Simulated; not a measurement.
# Se: electron bands

Selenium (Se) (space group P3₁21, No. 152); a = 4.366 Å and c = 4.954 Å. These bands were computed with PBE (a plane-wave cutoff of 420 eV and 6 × 6 × 6 k-points). Dots are the computed points. Zero is the top of the valence band.

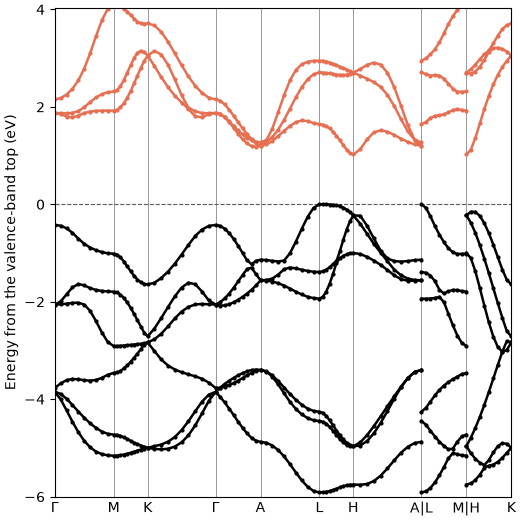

On the lines shown, the highest filled state is at L, the lowest empty one at H. The gap between them is 1.02 eV and indirect; the smallest vertical gap is 1.21 eV, between H and L (about 10 % of the way from H). The uppermost set of filled bands, six in number, spans 5.9 eV on these lines. Gaps from PBE tend to fall short of measured ones, often by a third or more. Spin–orbit coupling isn't included.

Cost of the run (SCF, bands and DOS, PBE, Se, 3 atoms, k-mesh 6×6×6, cutoff 420 eV, dense mesh 12×12×10): 30 s of wall time on 2 threads of Arm Neoverse V1, shared host.
